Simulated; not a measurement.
# Sn₂Ir: phonon dispersion

Sn₂Ir (space group Fm3̄m, No. 225), with a = 6.346 Å. Frequencies computed with PBEsol by density-functional perturbation theory on 4 × 4 × 4 wavevectors, at the computed lattice constants. The density of states is smoothed a little.

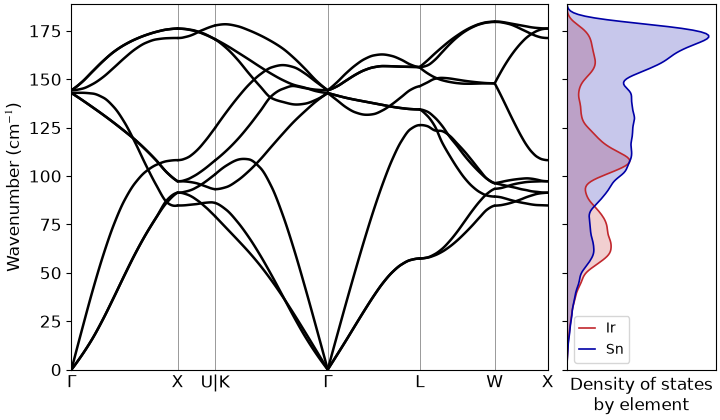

With three atoms in the primitive cell there are nine branches, three of them acoustic. The top of the dispersion is 180 cm⁻¹, reached at W. Half of the modes lie below 123 cm⁻¹, and the density of states is highest near 172 cm⁻¹. Along Γ–L, for example, the two lowest branches coincide: they are the transverse acoustic pair, which reaches 57.4 cm⁻¹ at L.

The run (DFPT phonons, PBEsol, Sn2Ir, 3 atoms, k-mesh 12×12×12, cutoff 420 eV, q-mesh 4×4×4) took 7.3 min on 4 threads of Intel Xeon Platinum 8581C at 2.10GHz (Emerald Rapids), shared host.
